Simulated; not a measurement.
# V_O (+1) in a 54-atom cell of MgO (Fm-3m)

Aim: the structure, spin and electronic states of V_O in MgO (Fm-3m) with charge +1. The model is a cell of 54 host atoms with 1 O taken out.

Calculated with an electronic-structure code; plane-wave PAW DFT, r2SCAN; relaxation and single points of a defect supercell at fixed charge in a uniform background.

### Step 1. Starting point

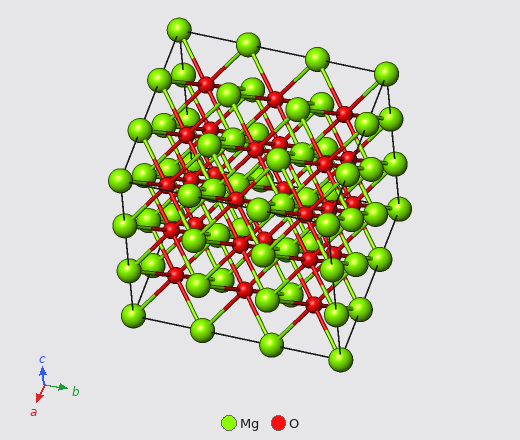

The starting structure, seen from a free direction (magnesium green, oxygen red). Bonds to atoms that aren't drawn are left out. Some periodic images of atoms are drawn too.

The cell holds 53 atoms: 27 Mg and 26 O. Cell: a = 8.919 Å, b = 8.919 Å, c = 8.919 Å, α = 60.0°, β = 60.0°, γ = 60.0°. It derives from MgO (space group Fm-3m). Nearest the centre at fractional (0.500, 0.500, 0.500): Mg46 at 2.10 Å, Mg50 at 2.10 Å, Mg34 at 2.10 Å, Mg28 at 2.10 Å, Mg44 at 2.10 Å, Mg32 at 2.10 Å, O26 at 2.97 Å, O24 at 2.97 Å. The cell carries charge +1.

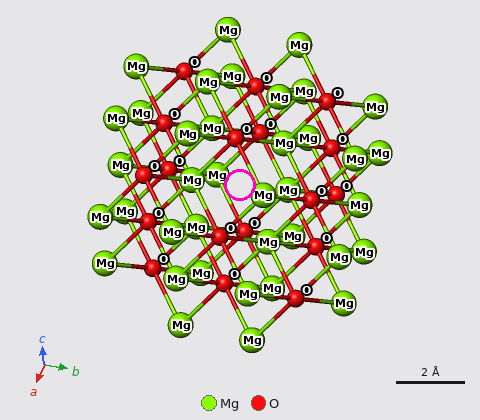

The atoms within 5 Å of the centre. A ring marks the centre wherever it is empty.

Coordinates:

```xyz
53
Lattice="0.0000 6.3066 6.3066 6.3066 0.0000 6.3066 6.3066 6.3066 0.0000" Properties=species:S:1:pos:R:3 pbc="T T T"
Mg    0.0000    0.0000    0.0000
O     2.1022    2.1022    2.1022
Mg    2.1022    2.1022    0.0000
O     4.2044    4.2044    2.1022
Mg    4.2044    4.2044    0.0000
O     6.3066    6.3066    2.1022
Mg    2.1022    0.0000    2.1022
O     4.2044    2.1022    4.2044
Mg    4.2044    2.1022    2.1022
O     6.3066    4.2044    4.2044
Mg    6.3066    4.2044    2.1022
O     8.4088    6.3066    4.2044
Mg    4.2044    0.0000    4.2044
O     6.3066    2.1022    6.3066
Mg    6.3066    2.1022    4.2044
O     8.4088    4.2044    6.3066
Mg    8.4088    4.2044    4.2044
O    10.5110    6.3066    6.3066
Mg    0.0000    2.1022    2.1022
O     2.1022    4.2044    4.2044
Mg    2.1022    4.2044    2.1022
O     4.2044    6.3066    4.2044
Mg    4.2044    6.3066    2.1022
O     6.3066    8.4088    4.2044
Mg    2.1022    2.1022    4.2044
O     4.2044    4.2044    6.3066
Mg    4.2044    4.2044    4.2044
Mg    6.3066    6.3066    4.2044
O     8.4088    8.4088    6.3066
Mg    4.2044    2.1022    6.3066
O     6.3066    4.2044    8.4088
Mg    6.3066    4.2044    6.3066
O     8.4088    6.3066    8.4088
Mg    8.4088    6.3066    6.3066
O    10.5110    8.4088    8.4088
Mg    0.0000    4.2044    4.2044
O     2.1022    6.3066    6.3066
Mg    2.1022    6.3066    4.2044
O     4.2044    8.4088    6.3066
Mg    4.2044    8.4088    4.2044
O     6.3066   10.5110    6.3066
Mg    2.1022    4.2044    6.3066
O     4.2044    6.3066    8.4088
Mg    4.2044    6.3066    6.3066
O     6.3066    8.4088    8.4088
Mg    6.3066    8.4088    6.3066
O     8.4088   10.5110    8.4088
Mg    4.2044    4.2044    8.4088
O     6.3066    6.3066   10.5110
Mg    6.3066    6.3066    8.4088
O     8.4088    8.4088   10.5110
Mg    8.4088    8.4088    8.4088
O    10.5110   10.5110   10.5110
```

Screening for the image-charge correction: ε∞ = 3.23, ε0 = 10.09, from a response run on this crystal (DFPT, PBEsol) at that run's own cell.

The cell's shortest repeat is 8.9 Å.

Spin is on, and the cell's moment is fixed at 1 μB.

### Step 2. Relaxation, r2SCAN

Each atom starts 0.05 Å or so off its site in a random direction: a symmetric start keeps its symmetry, and would miss off-centre moves and Jahn–Teller distortions. Forces are taken at one point at (¼, ¼, ¼). The cell holds 1 electron fewer than the neutral one, with a uniform background that keeps it neutral on the whole. The electron count is odd, so at least one spin is unpaired; this run locks the moment at 1 μB.

Input file qp1_M1.relax/input.yaml:

```yaml
crystal:
  lattice:
    - [0.0, 2.10219755, 2.10219755]
    - [2.10219755, 0.0, 2.10219755]
    - [2.10219755, 2.10219755, 0.0]
  atoms:
    - { symbol: Mg, position: [0.0, 0.0, 0.0] }
    - { symbol: O, position: [0.5, 0.5, 0.5] }
  supercell: [3, 3, 3]
  defects: [{ vacancy: 27 }]
total_charge: 1
basis:
  ecutwfc: 500
  xc_grid: 2
hamiltonian:
  xc: r2scan
kpoints:
  mp_grid: { grid: [1, 1, 1], shift: [0.25, 0.25, 0.25] }
magnetization:
  spin_polarized: true
  initial_magnetization: 1
  spin_locking: { lock_magnetization: hard }
scf:
  occupations: { method: fixed }
  max_iter: 60
output:
  forces: true
  charged_corrections: { epsilon: 3.23, static_epsilon: 10.09 }
relax:
  f_tol: 0.02
  max_steps: 80
  random_displacement: { amplitude: 0.05, seed: 4054 }
checkpoint:
  write: "../qp1_M1.relax.run"
  compress: false
  write_wavefunctions: true
  write_every: 100000
```

The run is started by

```console
$ dft run input.yaml --threads 4 --pin off --max-ram 7536MiB --backend cpu --events-out ev --progress --plain --runs-dir out
```

Numbers of over 12 decimals in the logs are rounded to 6 here.

Output:

```text
[... repeated set-up lines and file paths are left out, and long positions are rounded to six places ...]
Warning: This run holds its total moment fixed (magnetization.spin_locking.lock_magnetization: hard) and mixes its density by anderson or broyden (scf.mixing.algorithm, typed or taken by auto). [...]
Engine: dft, aarch64-unknown-linux-gnu
Pseudopotentials: kind: paw
Pseudopotential: Mg, paw, valence charge 10, recommended cutoff 500 eV (meta_gga), Mg.paw
Pseudopotential: O, paw, valence charge 6, recommended cutoff 500 eV (meta_gga), O.paw
Functional definition: r2SCAN
  parameter k0 = 0.174
  parameter k1 = 0.065
  parameter a1 = 4.9479
  exchange = r2scan_x(k0 = k0, k1 = k1, a1 = a1)
  correlation = r2scan_c
Crystal: 53 atoms, lattice volume = 501.666 Å³
Basis set: ecut = 500 eV, 12675 PW (Γ), exchange–correlation on 144×144×144 points (8 copies of the dense FFT grid, shifted against one another)
Bands: 266, of which v1, the nominal top of the filled ones, is band 213 counted from 1 (212 counted from 0)
Symmetry: 1 space group operations
k-points: 1
Non-local potential: Mg, projectors of the file, l = 0: 3, l = 1: 2, l = 2: 1
Non-local potential: O, projectors of the file, l = 0: 2, l = 1: 2, l = 2: 1
PAW form: soft (Blöchl's): semilocal exchange-correlation on the pseudo side does not see the compensation charge
PAW frozen core: Mg, regenerated for the run's functional (the file was generated under x = pbe(κ = 0.804, μ = 0.219515), c = pbe(β = 0.066725))
PAW frozen core: O, regenerated for the run's functional (the file was generated under x = pbe(κ = 0.804, μ = 0.219515), c = pbe(β = 0.066725))
PAW one-centre angular grid: Mg, 302 points (default); XC on 224 Gauss nodes
PAW one-centre angular grid: O, 302 points (default); XC on 160 Gauss nodes
Initial density: superposition of atomic densities (chi_scale 0.1, normalization cell, long waves kept (reshape's long-wave potential 0.30 eV rms))
Starting moments: Σ|m| = 1 μB on 53 of 53 sites
Initial wavefunctions: pseudopotential atomic-orbital guess
Functional: x = r2scan, c = r2scan; τ floored in thin density (d = 2e-4 eV/Å³)
SCF iter   1: F=—  HF=-66881.210962 eV  |F-HF|=—  |Δ(HF+E_count)|=         —  Δρ=4.41e-2 (↑4.02e-2 ↓4.41e-2)  dr2=1.88e1  dr2_τ=4.89e-1  dr2_m=8.00e-2  M=1.000 μB ∫|m|=1.051 μB  β_m=1.20  ethr=3.10e-3  ⟨swp⟩=5.0  Hψ=1492  notcnv=0  defer=100
preconditioner: auto → Resta (q_TF=auto, 2.654 Å⁻¹)  ε∞=3.0  [insulator: Δε(μ)=1.684 eV  Ē_g=16.834 eV  n_scr=168 (ndim 8)  ℏωp=24.0 eV  f_vac=0.000  ε∞_Penn≈3.0]
spin=Collinear: Resta preconditioning applied to the charge; magnetization (m = ρ↑ − ρ↓) channel mixes plain (no charge-response kernel on spin).
SCF iter   2: F=—  HF=-66886.507774 eV  |F-HF|=—  |Δ(HF+E_count)|=    5.30e0  Δρ=2.97e-2 (↑2.97e-2 ↓2.90e-2)  dr2=9.77e0  dr2_τ=9.48e-2  dr2_m=1.98e-3  M=1.000 μB ∫|m|=1.122 μB  β_m=1.20  ethr=3.10e-3  ⟨swp⟩=4.0  Hψ=1004  notcnv=0  defer=99  κ⁻¹=1.0e0(r=1)
SCF iter   3: F=—  HF=-66889.466227 eV  |F-HF|=—  |Δ(HF+E_count)|=    2.96e0  Δρ=9.74e-3 (↑8.79e-3 ↓9.74e-3)  dr2=1.05e0  dr2_τ=3.02e-2  dr2_m=8.39e-3  M=1.000 μB ∫|m|=1.090 μB  β_m=1.20  ethr=2.30e-3  ⟨swp⟩=2.0  Hψ=881  notcnv=0  defer=101  κ⁻¹=9.9e-2(r=2)
SCF iter   4: F=—  HF=-66890.346532 eV  |F-HF|=—  |Δ(HF+E_count)|=   8.80e-1  Δρ=4.60e-3 (↑4.29e-3 ↓4.60e-3)  dr2=1.54e-1  dr2_τ=3.65e-3  dr2_m=1.28e-3  M=1.000 μB ∫|m|=1.086 μB  β_m=1.20  ethr=2.48e-4  ⟨swp⟩=3.0  Hψ=817  notcnv=0  defer=103  κ⁻¹=8.7e-3(r=3)
SCF iter   5: F=—  HF=-66890.410545 eV  |F-HF|=—  |Δ(HF+E_count)|=   6.40e-2  Δρ=2.04e-3 (↑2.04e-3 ↓1.70e-3)  dr2=3.12e-2  dr2_τ=5.18e-4  dr2_m=9.20e-4  M=1.000 μB ∫|m|=1.081 μB  β_m=1.20  ethr=3.62e-5  ⟨swp⟩=2.5  Hψ=864  notcnv=0  defer=103  κ⁻¹=3.9e-3(r=4)
SCF iter   6: F=—  HF=-66890.432367 eV  |F-HF|=—  |Δ(HF+E_count)|=   2.18e-2  Δρ=5.47e-4 (↑5.30e-4 ↓5.47e-4)  dr2=2.33e-3  dr2_τ=7.89e-5  dr2_m=3.10e-5  M=1.000 μB ∫|m|=1.080 μB  β_m=1.20  ethr=7.34e-6  ⟨swp⟩=3.0  Hψ=866  notcnv=0  defer=103  κ⁻¹=3.0e-4(r=5)
SCF iter   7: F=—  HF=-66890.437154 eV  |F-HF|=—  |Δ(HF+E_count)|=   4.79e-3  Δρ=3.17e-4 (↑3.17e-4 ↓3.10e-4)  dr2=6.22e-4  dr2_τ=2.91e-5  dr2_m=4.86e-6  M=1.000 μB ∫|m|=1.082 μB  β_m=1.20  ethr=5.49e-7  ⟨swp⟩=2.5  Hψ=694  notcnv=0  defer=103  κ⁻¹=5.8e-5(r=6)
SCF iter   8: F=—  HF=-66890.439028 eV  |F-HF|=—  |Δ(HF+E_count)|=   1.87e-3  Δρ=1.24e-4 (↑1.22e-4 ↓1.24e-4)  dr2=1.04e-4  dr2_τ=4.88e-6  dr2_m=1.04e-6  M=1.000 μB ∫|m|=1.082 μB  β_m=1.20  ethr=1.46e-7  ⟨swp⟩=2.0  Hψ=863  notcnv=0  defer=103  κ⁻¹=6.6e-6(r=7)
SCF iter   9: F=—  HF=-66890.439295 eV  |F-HF|=—  |Δ(HF+E_count)|=   2.67e-4  Δρ=3.35e-5 (↑3.31e-5 ↓3.35e-5)  dr2=9.96e-6  dr2_τ=3.12e-7  dr2_m=3.10e-7  M=1.000 μB ∫|m|=1.082 μB  β_m=1.20  ethr=2.45e-8  ⟨swp⟩=2.0  Hψ=861  notcnv=0  defer=103  κ⁻¹=1.3e-6(r=8)
SCF iter  10: F=—  HF=-66890.439313 eV  |F-HF|=—  |Δ(HF+E_count)|=   1.88e-5  Δρ=1.77e-5 (↑1.72e-5 ↓1.77e-5)  dr2=2.09e-6  dr2_τ=7.69e-8  dr2_m=5.67e-8  M=1.000 μB ∫|m|=1.082 μB  β_m=1.20  ethr=2.34e-9  ⟨swp⟩=3.5  Hψ=1388  notcnv=0  κ⁻¹=2.6e-7(r=8)
SCF iter  11: F=-66890.439318 eV  HF=-66890.439317 eV  |F-HF|=1.09e-6  |Δ(HF+E_count)|=   3.59e-6  Δρ=1.01e-5 (↑1.01e-5 ↓9.95e-6)  dr2=6.34e-7  dr2_τ=2.93e-8  dr2_m=3.46e-9  M=1.000 μB ∫|m|=1.082 μB  ethr=4.91e-10  ⟨swp⟩=3.0  Hψ=1082  notcnv=0
SCF 1 converged in 11 iterations: F = -66890.439318 eV  dr2 = 6.34e-7
  greatest PAW one-centre occupation: 1.000 electrons in one spin orbital (limit 2), on the Mg atom at site 26 (counted from 0), in its partial waves of l = 0
relax step   1: F+E_penalty+E_count = -66890.43931802 eV  Δ(F+E_penalty+E_count) = +0.000e0 eV  max|allowed force component| = 1.585e0 eV/Å  Δτ_max = 0.0000 Å  (11 SCF iters, dr2 threshold 1.00e-5 eV, accepted)
[... the SCF cycles and remarks between the steps are left out from here to the last step ...]
relax step   2: F+E_penalty+E_count = -66891.47970593 eV  Δ(F+E_penalty+E_count) = -1.040e0 eV  max|allowed force component| = 6.019e-1 eV/Å  Δτ_max = 0.0997 Å  (7 SCF iters, dr2 threshold 1.00e-4 eV, accepted)
relax step   3: F+E_penalty+E_count = -66891.75938640 eV  Δ(F+E_penalty+E_count) = -2.797e-1 eV  max|allowed force component| = 1.492e-2 eV/Å  Δτ_max = 0.0459 Å  (7 SCF iters, dr2 threshold 2.26e-5 eV, accepted)
iter 1 solved again at ethr=8.63e-10 eV; its pass at ethr=3.10e-3 eV (dr2=3.67e-6 eV) is discarded
SCF iter   1: F=—  HF=-66891.759382 eV  |F-HF|=—  |Δ(HF+E_count)|=         —  Δρ=2.02e-5 (↑2.02e-5 ↓1.87e-5)  dr2=3.67e-6  dr2_τ=1.37e-7  dr2_m=8.06e-8  M=1.000 μB ∫|m|=1.069 μB  β_m=1.20  ethr=8.63e-10  ⟨swp⟩=1.0  Hψ=1337  notcnv=0  defer=98
SCF iter   2: F=—  HF=-66891.759384 eV  |F-HF|=—  |Δ(HF+E_count)|=   2.19e-6  Δρ=1.43e-5 (↑1.38e-5 ↓1.43e-5)  dr2=2.06e-6  dr2_τ=6.20e-8  dr2_m=3.95e-9  M=1.000 μB ∫|m|=1.069 μB  β_m=1.20  ethr=8.63e-10  ⟨swp⟩=2.0  Hψ=513  notcnv=0  defer=98  κ⁻¹=1.0e0(r=1)
SCF iter   3: F=—  HF=-66891.759387 eV  |F-HF|=—  |Δ(HF+E_count)|=   2.29e-6  Δρ=5.81e-6 (↑5.81e-6 ↓5.43e-6)  dr2=3.76e-7  dr2_τ=8.50e-9  dr2_m=1.70e-8  M=1.000 μB ∫|m|=1.069 μB  β_m=1.20  ethr=4.85e-10  ⟨swp⟩=2.0  Hψ=719  notcnv=0  defer=98  κ⁻¹=1.5e-1(r=2)
SCF iter   4: F=—  HF=-66891.759387 eV  |F-HF|=—  |Δ(HF+E_count)|=   4.54e-7  Δρ=2.23e-6 (↑2.23e-6 ↓1.91e-6)  dr2=6.12e-8  dr2_τ=7.24e-10  dr2_m=1.21e-9  M=1.000 μB ∫|m|=1.069 μB  β_m=1.20  ethr=2.35e-11  ⟨swp⟩=2.0  Hψ=1730  notcnv=0  κ⁻¹=4.0e-2(r=3)
SCF iter   5: F=-66891.759387 eV  HF=-66891.759387 eV  |F-HF|=3.33e-9  |Δ(HF+E_count)|=   1.98e-8  Δρ=1.26e-6 (↑1.19e-6 ↓1.26e-6)  dr2=1.53e-8  dr2_τ=2.73e-10  dr2_m=4.05e-11  M=1.000 μB ∫|m|=1.069 μB  ethr=1.44e-11  ⟨swp⟩=3.0  Hψ=1105  notcnv=0
SCF 4 converged in 5 iterations: F = -66891.759387 eV  dr2 = 1.53e-8
relax step   4: F+E_penalty+E_count = -66891.75938721 eV  Δ(F+E_penalty+E_count) = -8.128e-7 eV  max|allowed force component| = 1.498e-2 eV/Å  Δτ_max = 0.0000 Å  (5 SCF iters, accepted)
NSCF: frozen V_eff on 1 k-points
the band table was solved once a step of the walk had ended and its energy, with any forces and stress, was formed, with the checks that follow a solve (2172 applications of the Hamiltonian). They found nothing against the state; [...]
iter 1 solved again at ethr=3.59e-12 eV; its pass at ethr=3.10e-3 eV (dr2=1.53e-8 eV) is discarded
SCF iter   1: F=—  HF=-66891.759387 eV  |F-HF|=—  |Δ(HF+E_count)|=         —  Δρ=1.26e-6 (↑1.19e-6 ↓1.26e-6)  dr2=1.53e-8  dr2_τ=2.72e-10  dr2_m=4.01e-11  M=1.000 μB ∫|m|=1.069 μB  β_m=1.20  ethr=3.59e-12  ⟨swp⟩=1.0  Hψ=1476  notcnv=0
SCF iter   2: F=-66891.759387 eV  HF=-66891.759387 eV  |F-HF|=2.33e-9  |Δ(HF+E_count)|=   2.26e-9  Δρ=8.82e-7 (↑8.82e-7 ↓8.67e-7)  dr2=8.39e-9  dr2_τ=1.41e-10  dr2_m=1.76e-12  M=1.000 μB ∫|m|=1.069 μB  ethr=3.59e-12  ⟨swp⟩=2.0  Hψ=965  notcnv=0
SCF 5 converged in 2 iterations: F = -66891.759387 eV  dr2 = 8.39e-9
NSCF: frozen V_eff on 1 k-points
the band table was solved once a step of the walk had ended and its energy, with any forces and stress, was formed, with the checks that follow a solve (1564 applications of the Hamiltonian). They found nothing against the state; [...]
SCF converged after 2 iterations
Stability not checked: this state was not tested for a lower state beside it, because the mixer in use, unlike msr1, does not test its closes by its own steps (another_mixer; see scf.mixing.algorithm and scf.lower_state_search)
Magnetization: 1.0000 μB (213.0000 up, 212.0000 down)
Absolute magnetization: 1.0677 μB (∫|ρ↑−ρ↓|, with the PAW one-centre terms)
Spin contamination: 0.0021 ħ² per cell (⟨S²⟩ above its minimum at these occupations)
Per-site moments (μB) at R_I (Å): [(2.06266660897387e-5, 0.861475), (0.000398721, 0.866113), (0.000909576, 0.865818), [... 50 left out ...]
Free energy (F): -66891.759387 eV
Harris-Foulkes:  -66891.759387 eV  (|F-HF|=2.33e-9)
Internal energy: -66891.759387 eV  (E = F + TS)
E sigma→0 (E₀):  -66891.759387 eV
Fermi energy:    9.487664 (↑ 9.487664, ↓ 7.580676) eV
--- Per-component energies (eV) ---
  E_band       = -8459.807630
  E_kinetic    = 6743.318663
  E_local      = -43780.043003  (includes V_loc(G=0)·N_el)
  E_nonlocal   = 3800.216054
  E_hartree    = 15269.744626
  E_xc         = -2704.657647
  E_vxc        = -3903.837984  (∫ρ·V_xc dr)
  E_paw        = -12152.035022  (= ΣΔE_a)
  E_vpaw       = -2111.654155  (= ΣTr[D̂ρ^β])
  E_aug_tail   = 0.026924  (compensation charges beyond the density's cutoff)
  E_vtau       = 252.676914  (kinetic-family band-sum trace: ∫τ·v_τ [+ j·A + Jᵃ·Aᵃ] dr)
  E_ewald      = -34066.791898
  E_core_change = -1.538084  (= ΣΔE_core)
  E_smearing   = -0.000000  (= −TS)
  E_closure    = -0.000000  (closes the sum)
  E_deformation_potential = 18.255340  (in the stress; not in F)
  Σ components = -66891.759387   (vs F -66891.759387, Δ=0.00e0)
--- Forces (eV/Å), atoms counted from 1 ---
  atom   1  Mg    -0.00495984     0.00900933     0.00045470
  atom   2  O      0.00391086    -0.00225314     0.00094069
  [... 9 atoms left out ...]
  atom  12  O      0.00681996    -0.00219815    -0.00119505
  [... 3 atoms left out ...]
  atom  16  O      0.00969672    -0.01040707    -0.00002846
  [... 11 atoms left out ...]
  atom  28  Mg    -0.00107213    -0.01056401    -0.01204359
  atom  29  O      0.00279350     0.00627372    -0.00045970
  [... 1 atom left out ...]
  atom  31  O     -0.00070099    -0.01471351     0.00668298
  atom  32  Mg     0.00188288    -0.00293603     0.00336294
  [... 1 atom left out ...]
  atom  34  Mg     0.00207673    -0.00158841     0.00883463
  [... 9 atoms left out ...]
  atom  44  Mg    -0.01074591    -0.00394793     0.00223966
  [... 1 atom left out ...]
  atom  46  Mg     0.00402238     0.01304656     0.00613779
  [... 3 atoms left out ...]
  atom  50  Mg    -0.00030660     0.00010105     0.00401237
  [... 3 atoms left out ...]
  max |Σ_I F_I| component: 1.71e-2 eV/Å
--- Charged-cell corrections in eV (Makov–Payne, q = +1.000 e, ε = 10.090) ---
  F (periodic)     = -66891.759387  (uncorrected; the corrections below are reported, never added to it)
  E_corr1          = +0.259377  (monopole, q²α_M/2εL)
  F Makov-Payne    = -66891.500010  (F + E_corr1; no measured alignment; for a localised charge, not one spread in a band: unchecked)
  no potential alignment in this run, which stands beside a crystal: run the host's input off dft write-host-input, and read the two finished runs by dft place-levels (neither reads a slab, a wire or a sheet, whose cell leaves a vacuum)
--- Band table (eV) ---
  k-point 0 ↑: bands = ["-67.4105", "-67.4094", "-67.4086", "-67.4067", [... 258 left out ...] "21.0777", "21.2775", "21.2780", "21.3726"]
  k-point 0 ↓: bands = ["-67.4033", "-67.4023", "-67.4015", "-67.3996", [... 258 left out ...] "21.1008", "21.2907", "21.2912", "21.3917"]
--- Relaxed structure (4 steps of the walk, 4 accepted, 0 SCFs on fresh bases) ---
  F+E_penalty+E_count = -66891.75938721 eV   max|allowed force component| = 1.498e-2 eV/Å
  atoms:
    - { symbol: Mg, position: [-0.000218, -2.6198763602928754e-5, -0.000247] }
    - { symbol: O, position: [0.166432, 0.166237, 0.166309] }
    [... 9 atoms left out ...]
    - { symbol: O, position: [0.169274, 0.499762, 0.830499] }
    [... 3 atoms left out ...]
    - { symbol: O, position: [0.169389, 0.830326, 0.499846] }
    [... 11 atoms left out ...]
    - { symbol: Mg, position: [0.325358, 0.325220, 0.674386] }
    - { symbol: O, position: [0.499900, 0.499894, 0.830338] }
    [... 1 atom left out ...]
    - { symbol: O, position: [0.499936, 0.830341, 0.169312] }
    - { symbol: Mg, position: [0.325219, 0.674384, 0.325167] }
    [... 1 atom left out ...]
    - { symbol: Mg, position: [0.325244, 0.674393, 0.674594] }
    [... 9 atoms left out ...]
    - { symbol: Mg, position: [0.674382, 0.325236, 0.325272] }
    [... 1 atom left out ...]
    - { symbol: Mg, position: [0.674474, 0.325330, 0.674346] }
    [... 3 atoms left out ...]
    - { symbol: Mg, position: [0.674507, 0.674472, 0.325293] }
    [... 3 atoms left out ...]
```

Run time: 3.1 min. Hardware: 4 threads of Arm Neoverse N1, shared host; peak memory 2.4 GiB; 12 min of CPU time.

(Part 1 of 2 ends here.)

[Logs are printed without paths, hosts, clocks, repeated set-up lines and the standing remarks that a program may print on its own settings, such as how far it seeks lower states.]

[Hosts, paths, dates, database ids (printed as entryN), source tags and the programs' standing remarks are cut or masked in the printed files.]

[A defect's name tells the site on which it was built; relaxed atoms can leave that site.]

[For some hosts the program warned that the k-mesh of the response run may be too coarse for force constants and the static dielectric constant; such warnings are not shown here.]
